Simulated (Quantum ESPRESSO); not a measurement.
# The (110) face of fcc Sr (8-atom slab): surface electronic structure, part 5 of 7

Wanted: the bands by layer, the work function or ionisation potential, and valence spectra of the (110) face of fcc Sr (8-atom slab).

Quantum ESPRESSO 7.5; DFT, PBEsol, plane waves, ultrasoft GBRV pseudopotentials, scalar-relativistic.

So far, work function, upper face (eV): step 5 (planar potential and vacuum level) 2.60.

### Step 6. Projected DOS and spectra (continued)

Sums over each group's atoms; left-over states aren't shared out by site. Site centres, by row:

```tsv
group	element	shell	occupied states	centre of occupied part (eV)	centre up to the window's top (eV)
layer 1	Sr	5s	0.7111	-1.818	-1.077
layer 1	Sr	4p	5.897	-19.14	-19.14
layer 1	Sr	5p	0.7022	-2.533	-0.1193
layer 1	Sr	4d	0.6102	-1.666	0.8908
layer 2	Sr	5s	0.528	-2.278	-2.019
layer 2	Sr	4p	5.85	-18.54	-18.54
layer 2	Sr	5p	0.8257	-3.175	-1.576
layer 2	Sr	4d	0.8865	-1.644	0.4952
layer 3	Sr	5s	0.5055	-2.319	-2.024
layer 3	Sr	4p	5.844	-18.51	-18.51
layer 3	Sr	5p	0.7937	-3.414	-1.753
layer 3	Sr	4d	0.8693	-1.769	0.4795
middle	Sr	5s	1.04	-2.256	-2.019
middle	Sr	4p	11.69	-18.58	-18.58
middle	Sr	5p	1.572	-3.395	-1.67
middle	Sr	4d	1.697	-1.728	0.481
other layers	Sr	5s	1.745	-2.102	-1.595
other layers	Sr	4p	17.59	-18.73	-18.73
other layers	Sr	5p	2.322	-3.063	-0.981
other layers	Sr	4d	2.366	-1.696	0.6479
```

Window up to 2.2 eV. Shell moments, by row:

```tsv
element	shell	occupied states an atom	centre of occupied part (eV)	rms width of occupied part (eV)	centre up to the window's top (eV)	rms width up to the window's top (eV)
Sr	5s	0.5661	-2.138	2.617	-1.686	2.704
Sr	4p	5.859	-18.69	0.2879	-18.69	0.2879
Sr	5p	0.7769	-3.147	5.404	-1.131	4.304
Sr	4d	0.8036	-1.704	4.109	0.6094	2.136
```

The broadened DOS, unweighted empty DOS by E, zero at the Fermi level; read off at these points:

```tsv
E (eV)	broadened DOS, unweighted empty DOS (states/eV/cell)
-0.93	1.4e-4
-0.63	0.0266
-0.33	0.910
-0.13	3.99
-0.03	6.63
0.17	12.7
0.47	18.7
0.77	19.8
0.97	19.0
1.27	16.1
1.57	12.7
```

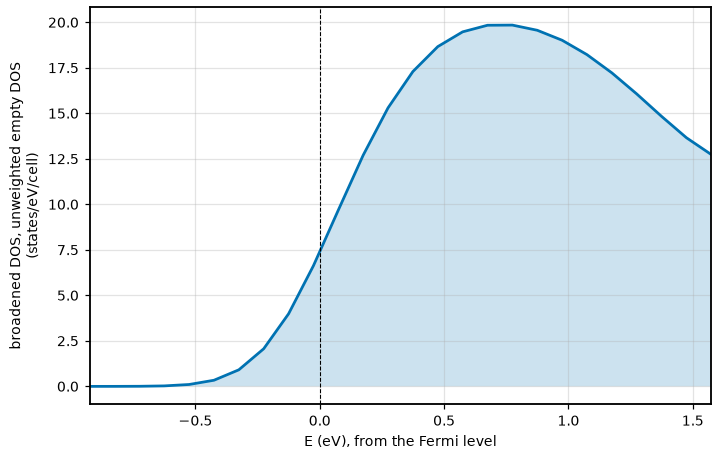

Broadened DOS, unweighted empty DOS, plotted against E.

Recipe: projected DOS times atomic cross section and asymmetry factor (linear light, 0° from the polarisation), occupied states only, Fermi edge at 300 K, a Lorentzian width of 0.05 eV growing by 0 eV per eV of binding energy, and a resolution of 0.1 eV. Each atom is damped by exp[−depth/(λ cos θ)], θ = 0° from the normal, λ from the universal curve. Curves are cut 10 eV under the photon energy, above any shell that the free atom's threshold puts out of reach, or at the lower edge of the window: 11.2 eV at 21.2 eV, 21.2 eV at 100 eV, 21.2 eV at 150 eV, 21.2 eV at 1486.7 eV and 21.2 eV at 5414.7 eV. Matrix elements of the solid and inelastic losses aren't modelled, nor non-dipole terms, which matter above 3 keV.

How the area divides among the shells (%):

```tsv
shell	21.2 eV	100 eV	150 eV	1486.7 eV	5414.7 eV
Sr 5s	1.4	5.4	2.2	1.0	2.1
Sr 4p	0.0	90.0	90.7	97.1	97.1
Sr 5p	4.7	0.8	0.6	0.5	0.5
Sr 4d	93.8	3.9	6.6	1.5	0.4
```

At the Fermi level the DOS is 11.80 states/eV a cell, and on the broadened curves Sr 4d holds 59 % of the total there.

### Step 7. Bands by layer

The bands are solved at chosen points on the fixed potential, and their plane-wave coefficients give each state's share by layer.

Contents of bands.in:

```
&control
  calculation = 'bands'
  prefix = 'pes'
  outdir = './tmp'
  pseudo_dir = './pp'
  verbosity = 'high'
/
&system
  ibrav = 0
  nat = 8
  ntyp = 1
  ecutwfc = 40.0
  ecutrho = 200.0
  occupations = 'smearing'
  nbnd = 65
  smearing = 'fd'
  degauss = 0.00367
/
&electrons
  conv_thr = 4.8e-08
  mixing_beta = 0.3
  electron_maxstep = 120
  mixing_mode = 'local-TF'
  diago_full_acc = .true.
/
ATOMIC_SPECIES
Sr 87.6200 sr_pbesol_v1.uspp.F.UPF
CELL_PARAMETERS angstrom
 6.084700210 0.000000000 0.000000000
 0.000000000 4.302534110 0.000000000
 0.000000000 0.000000000 28.058864850
ATOMIC_POSITIONS crystal
Sr 1.000000000 0.000000000 0.761955500
Sr 0.500000000 0.500000000 0.689355220
Sr 1.000000000 0.000000000 0.616519640
Sr 0.500000000 0.500000000 0.538334880
Sr 1.000000000 0.000000000 0.461665120
Sr 0.500000000 0.500000000 0.383480360
Sr 1.000000000 0.000000000 0.310644780
Sr 0.500000000 0.500000000 0.238044500
K_POINTS crystal
48
 0.50000000 0.00000000 0.00000000 1
 0.45000000 0.00000000 0.00000000 1
 0.40000000 0.00000000 0.00000000 1
 0.35000000 0.00000000 0.00000000 1
 0.30000000 0.00000000 0.00000000 1
 0.25000000 0.00000000 0.00000000 1
 ! [... 40 more points ...]
 0.50000000 0.07142857 0.00000000 1
 0.50000000 0.03571429 0.00000000 1
```

The run is started by

```console
$ OMP_NUM_THREADS=1 mpirun -n 4 pw.x -nk 4 -in bands.in > bands.out
```

What it wrote:

```text
[banner, memory and clock lines left out]
Program PWSCF v.7.5 starts

          URL

     Atomic positions and unit cell read from directory:
     ./tmp/pes.save/

     Message from routine setup:
     using ibrav=0 with symmetry is DISCOURAGED, use correct ibrav instead

     G-vector sticks info

     bravais-lattice index     =            0
     lattice parameter (alat)  =      11.4984  a.u.
     unit-cell volume          =    4957.1288 (a.u.)^3
     number of atoms/cell      =            8
     number of atomic types    =            1
     number of electrons       =        80.00
     number of Kohn-Sham states=           65
     kinetic-energy cutoff     =      40.0000  Ry
     charge density cutoff     =     200.0000  Ry
     Exchange-correlation= SLA  PW   PSX  PSC
                           (   1   4  10   8   0   0   0)

     celldm(1)=  11.498417  celldm(2)=   0.000000  celldm(3)=   0.000000
     celldm(4)=   0.000000  celldm(5)=   0.000000  celldm(6)=   0.000000

     crystal axes: (cart. coord. in units of alat)
               a(1) = (   1.000000   0.000000   0.000000 )
               a(2) = (   0.000000   0.707107   0.000000 )
               a(3) = (   0.000000   0.000000   4.611380 )

     reciprocal axes: (cart. coord. in units 2 pi/alat)
               b(1) = (  1.000000  0.000000  0.000000 )
               b(2) = (  0.000000  1.414213  0.000000 )
               b(3) = (  0.000000  0.000000  0.216855 )

     PseudoPot. # 1 for Sr read from file:
     ./pp/sr_pbesol_v1.uspp.F.UPF
     Pseudo is Ultrasoft + core correction, Zval = 10.0
     Generated by new atomic code, or converted to UPF format
     Using radial grid of  883 points,  6 beta functions with:
                l(1) =   0
                l(2) =   0
                l(3) =   1
                l(4) =   1
                l(5) =   2
                l(6) =   2
     Q(r) pseudized with  6 coefficients,  rinner =    1.400   1.400   1.400
                                                       1.400   1.400

     atomic species   valence    mass     pseudopotential
     Sr               10.00    87.62000     Sr( 1.00)

      8 Sym. Ops., with inversion, found ( 4 have fractional translation)

                                    s                        frac. trans.

      isym =  1     identity

 cryst.   s( 1) = (     1          0          0      )
                  (     0          1          0      )
                  (     0          0          1      )

 cart.    s( 1) = (  1.0000000  0.0000000  0.0000000 )
                  (  0.0000000  1.0000000  0.0000000 )
                  (  0.0000000  0.0000000  1.0000000 )

      isym =  2     180 deg rotation - cart. axis [0,0,1]

 cryst.   s( 2) = (    -1          0          0      )
                  (     0         -1          0      )
                  (     0          0          1      )

 cart.    s( 2) = ( -1.0000000  0.0000000  0.0000000 )
                  (  0.0000000 -1.0000000  0.0000000 )
                  (  0.0000000  0.0000000  1.0000000 )

      isym =  3     180 deg rotation - cart. axis [0,1,0]

 cryst.   s( 3) = (    -1          0          0      )    f =(  0.5000000 )
                  (     0          1          0      )       ( -0.5000000 )
                  (     0          0         -1      )       (  0.0000000 )

 cart.    s( 3) = ( -1.0000000  0.0000000  0.0000000 )    f =(  0.5000000 )
                  (  0.0000000  1.0000000  0.0000000 )       ( -0.3535535 )
                  (  0.0000000  0.0000000 -1.0000000 )       (  0.0000000 )

      isym =  4     180 deg rotation - cart. axis [1,0,0]

 cryst.   s( 4) = (     1          0          0      )    f =(  0.5000000 )
                  (     0         -1          0      )       (  0.5000000 )
                  (     0          0         -1      )       (  0.0000000 )

 cart.    s( 4) = (  1.0000000  0.0000000  0.0000000 )    f =(  0.5000000 )
                  (  0.0000000 -1.0000000  0.0000000 )       (  0.3535535 )
                  (  0.0000000  0.0000000 -1.0000000 )       (  0.0000000 )

      isym =  5     inversion

 cryst.   s( 5) = (    -1          0          0      )    f =(  0.5000000 )
                  (     0         -1          0      )       (  0.5000000 )
                  (     0          0         -1      )       (  0.0000000 )

 cart.    s( 5) = ( -1.0000000  0.0000000  0.0000000 )    f =(  0.5000000 )
                  (  0.0000000 -1.0000000  0.0000000 )       (  0.3535535 )
                  (  0.0000000  0.0000000 -1.0000000 )       (  0.0000000 )

      isym =  6     inv. 180 deg rotation - cart. axis [0,0,1]

 cryst.   s( 6) = (     1          0          0      )    f =(  0.5000000 )
                  (     0          1          0      )       ( -0.5000000 )
                  (     0          0         -1      )       (  0.0000000 )

 cart.    s( 6) = (  1.0000000  0.0000000  0.0000000 )    f =(  0.5000000 )
                  (  0.0000000  1.0000000  0.0000000 )       ( -0.3535535 )
                  (  0.0000000  0.0000000 -1.0000000 )       (  0.0000000 )

      isym =  7     inv. 180 deg rotation - cart. axis [0,1,0]

 cryst.   s( 7) = (     1          0          0      )
                  (     0         -1          0      )
                  (     0          0          1      )

 cart.    s( 7) = (  1.0000000  0.0000000  0.0000000 )
                  (  0.0000000 -1.0000000  0.0000000 )
                  (  0.0000000  0.0000000  1.0000000 )

      isym =  8     inv. 180 deg rotation - cart. axis [1,0,0]

 cryst.   s( 8) = (    -1          0          0      )
                  (     0          1          0      )
                  (     0          0          1      )

 cart.    s( 8) = ( -1.0000000  0.0000000  0.0000000 )
                  (  0.0000000  1.0000000  0.0000000 )
                  (  0.0000000  0.0000000  1.0000000 )

   Cartesian axes

     site n.     atom                  positions (alat units)
         1        Sr     tau(   1) = (   1.0000000   0.0000000   3.5136664  )
         2        Sr     tau(   2) = (   0.5000000   0.3535535   3.1788789  )
         3        Sr     tau(   3) = (   1.0000000   0.0000000   2.8430063  )
         4        Sr     tau(   4) = (   0.5000000   0.3535535   2.4824667  )
         5        Sr     tau(   5) = (   1.0000000   0.0000000   2.1289133  )
         6        Sr     tau(   6) = (   0.5000000   0.3535535   1.7683737  )
         7        Sr     tau(   7) = (   1.0000000   0.0000000   1.4325011  )
         8        Sr     tau(   8) = (   0.5000000   0.3535535   1.0977136  )

   Crystallographic axes

     site n.     atom                  positions (cryst. coord.)
         1        Sr     tau(   1) = (  1.0000000  0.0000000  0.7619555  )
[...]
k(    3) = (   0.4000000   0.0000000   0.0000000), wk =   0.0416667
        k(    4) = (   0.3500000   0.0000000   0.0000000), wk =   0.0416667
        k(    5) = (   0.3000000   0.0000000   0.0000000), wk =   0.0416667
        k(    6) = (   0.2500000   0.0000000   0.0000000), wk =   0.0416667
        k(    7) = (   0.2000000   0.0000000   0.0000000), wk =   0.0416667
        k(    8) = (   0.1500000   0.0000000   0.0000000), wk =   0.0416667
        k(    9) = (   0.1000000   0.0000000   0.0000000), wk =   0.0416667
        k(   10) = (   0.0500000   0.0000000   0.0000000), wk =   0.0416667
        k(   11) = (   0.0000000   0.0000000   0.0000000), wk =   0.0416667
        k(   12) = (   0.0000000   0.0505076   0.0000000), wk =   0.0416667
        k(   13) = (   0.0000000   0.1010152   0.0000000), wk =   0.0416667
        k(   14) = (   0.0000000   0.1515228   0.0000000), wk =   0.0416667
        k(   15) = (   0.0000000   0.2020304   0.0000000), wk =   0.0416667
        k(   16) = (   0.0000000   0.2525381   0.0000000), wk =   0.0416667
[...]
cryst. coord.
[...]
k(   41) = (   0.5000000   0.2857143   0.0000000), wk =   0.0416667
        k(   42) = (   0.5000000   0.2500000   0.0000000), wk =   0.0416667
        k(   43) = (   0.5000000   0.2142857   0.0000000), wk =   0.0416667
        k(   44) = (   0.5000000   0.1785714   0.0000000), wk =   0.0416667
        k(   45) = (   0.5000000   0.1428571   0.0000000), wk =   0.0416667
        k(   46) = (   0.5000000   0.1071429   0.0000000), wk =   0.0416667
        k(   47) = (   0.5000000   0.0714286   0.0000000), wk =   0.0416667
        k(   48) = (   0.5000000   0.0357143   0.0000000), wk =   0.0416667

     Dense  grid:   236741 G-vectors     FFT dimensions: (  54,  40, 240)

     Smooth grid:   169511 G-vectors     FFT dimensions: (  48,  36, 216)

     Dynamical RAM for                 wfc:      21.00 MB

     Dynamical RAM for     wfc (w. buffer):      21.00 MB

     Dynamical RAM for           str. fact:       3.61 MB

     Dynamical RAM for           local pot:       0.00 MB

     Dynamical RAM for          nlocal pot:      46.53 MB

     Dynamical RAM for                qrad:       1.14 MB

     Dynamical RAM for          rho,v,vnew:      22.70 MB

     Dynamical RAM for           G-vectors:      14.84 MB

     Dynamical RAM for          h,s,v(r/c):       0.77 MB

     Dynamical RAM for          <psi|beta>:       0.14 MB

     Dynamical RAM for                 psi:      42.01 MB

     Dynamical RAM for                hpsi:      42.01 MB

     Dynamical RAM for                spsi:      42.01 MB

     Dynamical RAM for      wfcinit/wfcrot:      42.10 MB

     Dynamical RAM for           addusdens:     177.91 MB

     Check: negative core charge=   -0.000001

     The potential is recalculated from file :
     ./tmp/pes.save/charge-density

     negative rho (up, down):  5.179E-01 0.000E+00
     Starting wfcs are  104 randomized atomic wfcs

     Band Structure Calculation
     Davidson diagonalization with overlap

     Computing kpt #:     1  of    12 on this pool

     Computing kpt #:     2  of    12 on this pool

     Computing kpt #:     3  of    12 on this pool

     Computing kpt #:     4  of    12 on this pool

     Computing kpt #:     5  of    12 on this pool

     Computing kpt #:     6  of    12 on this pool

     Computing kpt #:     7  of    12 on this pool

     Computing kpt #:     8  of    12 on this pool

     Computing kpt #:     9  of    12 on this pool

     Computing kpt #:    10  of    12 on this pool

     Computing kpt #:    11  of    12 on this pool

     Computing kpt #:    12  of    12 on this pool

     ethr =  6.00E-11,  avg # of iterations = 61.7

     End of band structure calculation

          k = 0.5000 0.0000 0.0000 ( 21176 PWs)   bands (ev):

   -35.0906 -35.0906 -34.5059 -34.5059 -34.4584 -34.4584 -34.4342 -34.4342
   -17.1103 -17.1103 -17.0706 -17.0706 -16.9886 -16.9886 -16.5707 -16.5707
   -16.5165 -16.5165 -16.4716 -16.4716 -16.4537 -16.4537 -16.4464 -16.4464
   -16.4075 -16.4075 -16.3923 -16.3923 -16.3886 -16.3886 -16.3824 -16.3824
    -0.2412  -0.2412   0.0245   0.0245   0.4554   0.4554   0.8506   0.8506
     2.1659   2.1659   2.4441   2.4441   2.8153   2.8153   3.0960   3.0960
     3.3192   3.3192   3.9360   3.9360   4.0194   4.0194   4.1204   4.1204
     4.2022   4.2022   4.2438   4.2438   4.4181   4.4181   4.5540   4.5540
     4.7130

          k = 0.4500 0.0000 0.0000 ( 21160 PWs)   bands (ev):

   -35.0906 -35.0906 -34.5066 -34.5053 -34.4584 -34.4584 -34.4342 -34.4342
   -17.1102 -17.1102 -17.0706 -17.0706 -16.9886 -16.9886 -16.5707 -16.5697
   -16.5217 -16.5111 -16.4727 -16.4713 -16.4540 -16.4539 -16.4493 -16.4438
   -16.4083 -16.4068 -16.3928 -16.3916 -16.3898 -16.3897 -16.3812 -16.3811
    -0.4508  -0.1849  -0.0047   0.1905   0.3306   0.6166   0.7762   0.9292
     2.1224   2.2242   2.3741   2.5100   2.7513   2.8919   2.9879   3.2163
     3.3076   3.3127   3.8324   3.8644   3.9333   4.0633   4.1387   4.1934
     4.2311   4.2421   4.2430   4.2581   4.4074   4.4395   4.5310   4.6160
     4.7088

          k = 0.4000 0.0000 0.0000 ( 21185 PWs)   bands (ev):

[...]
4.7220

          k = 0.3500 0.0000 0.0000 ( 21193 PWs)   bands (ev):

[...]
4.7437

          k = 0.3000 0.0000 0.0000 ( 21181 PWs)   bands (ev):

[...]
4.7756

          k = 0.2500 0.0000 0.0000 ( 21155 PWs)   bands (ev):

[...]
4.8119

          k = 0.2000 0.0000 0.0000 ( 21153 PWs)   bands (ev):

[...]
4.7870

          k = 0.1500 0.0000 0.0000 ( 21159 PWs)   bands (ev):

[...]
4.8097

          k = 0.1000 0.0000 0.0000 ( 21157 PWs)   bands (ev):

[...]
4.8604

          k = 0.0500 0.0000 0.0000 ( 21187 PWs)   bands (ev):

[...]
4.8583

          k = 0.0000 0.0000 0.0000 ( 21197 PWs)   bands (ev):

[...]
4.8243

          k = 0.0000 0.0505 0.0000 ( 21191 PWs)   bands (ev):

[...]
4.8355

          k = 0.0000 0.1010 0.0000 ( 21153 PWs)   bands (ev):

[...]
4.8683

          k = 0.0000 0.1515 0.0000 ( 21195 PWs)   bands (ev):

[...]
4.9197

          k = 0.0000 0.2020 0.0000 ( 21195 PWs)   bands (ev):

[...]
4.9348

          k = 0.0000 0.2525 0.0000 ( 21189 PWs)   bands (ev):

[...]
4.8844

[...]
k = 0.5000 0.4041 0.0000 ( 21140 PWs)   bands (ev):

[...]
4.8817

          k = 0.5000 0.3536 0.0000 ( 21100 PWs)   bands (ev):

[...]
4.8512

          k = 0.5000 0.3030 0.0000 ( 21124 PWs)   bands (ev):

[...]
4.9071

          k = 0.5000 0.2525 0.0000 ( 21112 PWs)   bands (ev):

[...]
4.9091

          k = 0.5000 0.2020 0.0000 ( 21138 PWs)   bands (ev):

[...]
4.8521

          k = 0.5000 0.1515 0.0000 ( 21156 PWs)   bands (ev):

[...]
4.7959

          k = 0.5000 0.1010 0.0000 ( 21154 PWs)   bands (ev):

[...]
4.7504

          k = 0.5000 0.0505 0.0000 ( 21174 PWs)   bands (ev):

   -35.0905 -35.0905 -34.5059 -34.5059 -34.4583 -34.4583 -34.4342 -34.4342
   -17.1101 -17.1101 -17.0705 -17.0705 -16.9898 -16.9898 -16.5702 -16.5702
   -16.5165 -16.5165 -16.4717 -16.4717 -16.4543 -16.4543 -16.4470 -16.4470
   -16.4083 -16.4083 -16.3928 -16.3928 -16.3889 -16.3889 -16.3829 -16.3829
    -0.2297  -0.2297   0.0364   0.0364   0.4680   0.4680   0.8648   0.8648
     2.1686   2.1686   2.4472   2.4472   2.8177   2.8177   3.0952   3.0952
     3.3193   3.3193   3.9161   3.9161   4.0036   4.0036   4.0997   4.0997
     4.1954   4.1954   4.2438   4.2438   4.4214   4.4214   4.5526   4.5526
     4.7222

     XML data file, pseudopotentials, collected wavefunctions

                                        0.00s GPU  (     688 calls)
```

The job ended after 7.5 min (4 MPI ranks of Arm Neoverse V1, shared host; 30 min of CPU time).

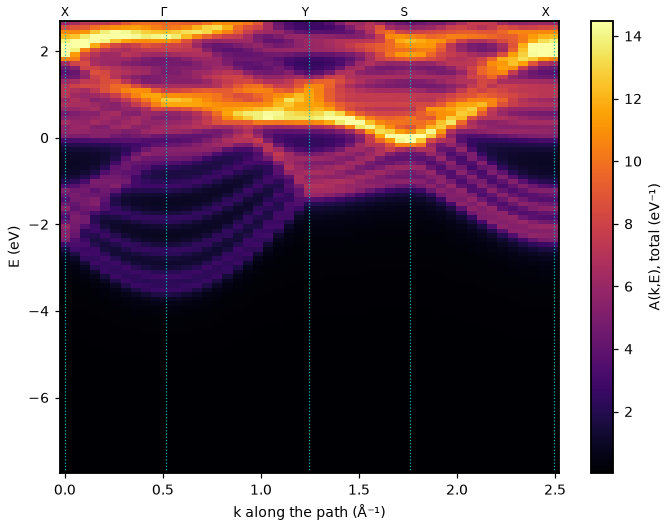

A(k,E), total over k along the path and E. Zero: Fermi level.

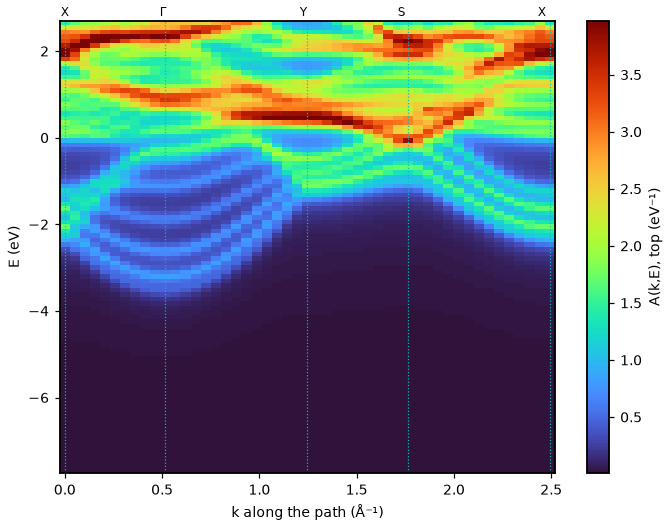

A(k,E), top over k along the path and E. Zero: Fermi level.

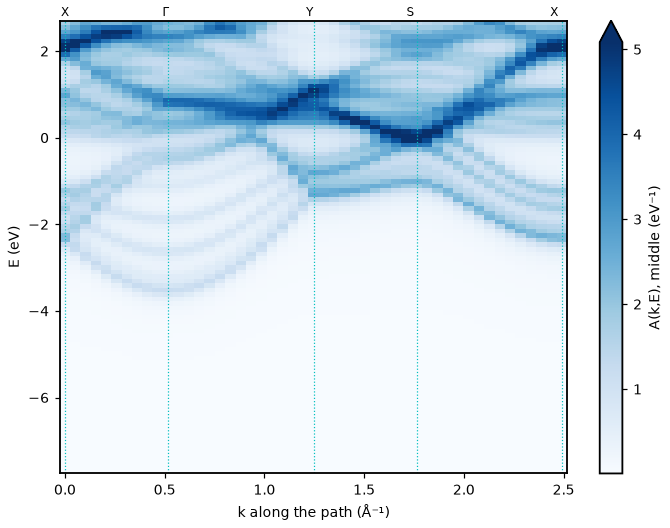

A(k,E), middle over k along the path and E. Zero: Fermi level.

Peaks of A(k,E) at the labelled points: for each region the eleven nearest the zero at most, each over 6 % of that point's highest, and the highest may be left out; weight and spread sum the levels within three half widths or 0.3 eV, so near peaks share levels. Peaks of the spectral function, the first 40 of 104 rows:

```tsv
point	weight on	E (eV)	A (1/eV)	weight near the peak	rms spread of levels (eV)
X	total	-2.3	5.696	4	0.133
X	total	-2.06	5.985	6	0.287
X	total	-1.62	5.57	6	0.337
X	total	-1.24	5.214	4	0.198
X	total	0.1	5.945	4	0.139
X	total	0.36	6.454	6	0.266
X	total	0.74	6.793	6	0.267
X	total	1.02	7.485	6	0.206
X	total	1.2	7.194	4	0.112
X	total	2.1	16.84	14	0.201
X	top	-2.06	1.72	1.587	0.272
X	top	-1.62	1.68	1.706	0.325
X	top	-1.24	1.214	1.069	0.194
X	top	0.1	1.891	1.234	0.139
X	top	0.36	1.86	1.8	0.268
X	top	0.74	1.851	1.402	0.248
X	top	1.24	2.61	1.211	0.093
X	top	1.94	4.346	3.116	0.17
X	middle	-2.32	2.472	1.376	0.116
X	middle	-1.62	1.814	1.792	0.312
X	middle	-1.24	1.969	1.439	0.197
X	middle	0.36	2.055	1.674	0.249
X	middle	0.76	2.152	2.329	0.276
X	middle	1	2.779	1.649	0.139
X	middle	2.1	6.245	4.141	0.158
Γ	total	-3.2	2.748	2	0.162
Γ	total	-2.62	2.524	1	0
Γ	total	-1.88	2.509	1	0
Γ	total	-1.1	2.746	1	0
Γ	total	-0.32	5.373	3	0.118
Γ	total	0.2	6.494	3	0.093
Γ	total	0.86	12.76	8	0.137
Γ	total	1.4	5.281	4	0.247
Γ	total	1.64	5.016	4	0.248
Γ	total	2.36	14.39	12	0.241
Γ	total	2.68	9.648	10	0.177
Γ	top	-3.2	0.829	0.478	0.15
Γ	top	-2.62	0.772	0.313	0
Γ	top	-1.88	0.64	0.251	0
Γ	top	-1.1	0.752	0.279	0
```

States with weight above 0.08 nearest the zero at X of the zone, within the window kept, -3.5 to 2.7 eV (levels that the program groups as degenerate share a row):

```tsv
E (eV)	weight, total	weight, top	weight, middle
-1.62	2.00	0.64	0.65
-1.23	2.00	0.43	0.79
0.09	2.00	0.67	0.38
0.36	2.00	0.56	0.70
0.73	2.00	0.57	0.59
1.02	2.00	0.27	1.04
1.24	2.00	0.94	0.02
1.86	2.00	0.71	0.47
1.94	2.00	0.92	0.09
2.04	2.00	0.20	0.98
```

States with weight above 0.08 nearest the zero at Γ of the zone, within the window kept, -3.5 to 2.7 eV (levels that the program groups as degenerate share a row):

```tsv
E (eV)	weight, total	weight, top	weight, middle
-0.54	1.00	0.15	0.52
-0.36	1.00	0.33	0.30
-0.25	1.00	0.34	0.13
0.16	1.00	0.28	0.25
0.20	1.00	0.31	0.34
0.37	1.00	0.10	0.63
0.72	1.00	0.30	0.28
0.76	1.00	0.25	0.26
0.83	1.00	0.24	0.34
0.83	1.00	0.24	0.43
```

States with weight above 0.08 nearest the zero at Y of the zone, within the window kept, -3.5 to 2.7 eV (levels that the program groups as degenerate share a row):

```tsv
E (eV)	weight, total	weight, top	weight, middle
-1.08	2.00	0.61	0.35
-0.79	2.00	0.45	0.99
-0.47	2.00	0.66	0.44
0.36	2.00	0.56	0.65
0.49	2.00	0.41	0.62
0.50	2.00	0.97	0.01
0.70	2.00	0.32	1.18
0.86	2.00	0.74	0.30
1.01	2.00	0.20	1.07
1.15	2.00	0.19	1.28
```

States with weight above 0.08 nearest the zero at S of the zone, within the window kept, -3.5 to 2.7 eV (levels that the program groups as degenerate share a row):

```tsv
E (eV)	weight, total	weight, top	weight, middle
-1.02	2.00	0.32	1.02
-0.68	2.00	0.62	0.31
-0.09	2.00	0.58	0.79
-0.06	2.00	0.77	0.12
0.02	2.00	0.28	0.89
0.04	2.00	0.06	1.69
0.36	2.00	0.78	0.35
0.50	2.00	0.51	0.64
0.78	2.00	0.60	0.55
1.02	2.00	0.69	0.51
```

(Continued in part 6 of 7.)

[Logs are printed without paths, hosts, clocks, repeated set-up lines and the standing remarks that a program may print on its own settings, such as how far it seeks lower states.]

[Hosts, paths, dates, database ids (printed as entryN), source tags and the programs' standing remarks are cut or masked in the printed files.]

[Maps of the electrostatic potential energy from the unnamed code leave out the sawtooth potential of an applied field or a dipole correction, so their vacuum need not be flat; work functions include it.]
